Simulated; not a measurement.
# LaTe₃: zone-centre modes as displacements

LaTe₃ (space group Cmcm, No. 63). The arrows show how the atoms move in three of the vibrations at the zone centre; half a period later all arrows turn round. Modes computed with PBEsol by linear response (a plane-wave cutoff of 420 eV and 10 × 10 × 10 k-points), at the computed lattice constants.

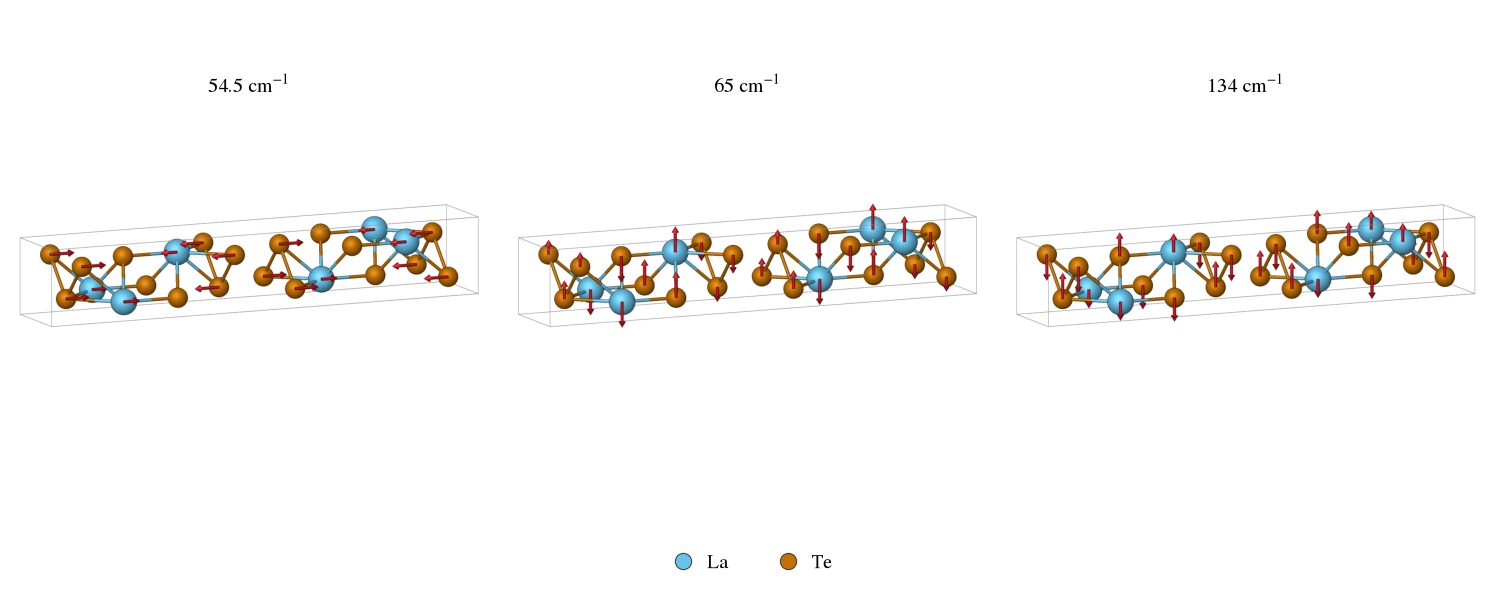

The mode at 54.5 cm⁻¹: Te has 80 % of the kinetic energy. The mode at 65 cm⁻¹: Te has 63 % of the kinetic energy. The mode at 134 cm⁻¹: Te has 83 % of the kinetic energy.

The run (DFPT phonons, PBEsol, LaTe3, 8 atoms, k-mesh 10×10×10, cutoff 420 eV) took 21 min on 8 threads of Arm Neoverse V2, shared host.
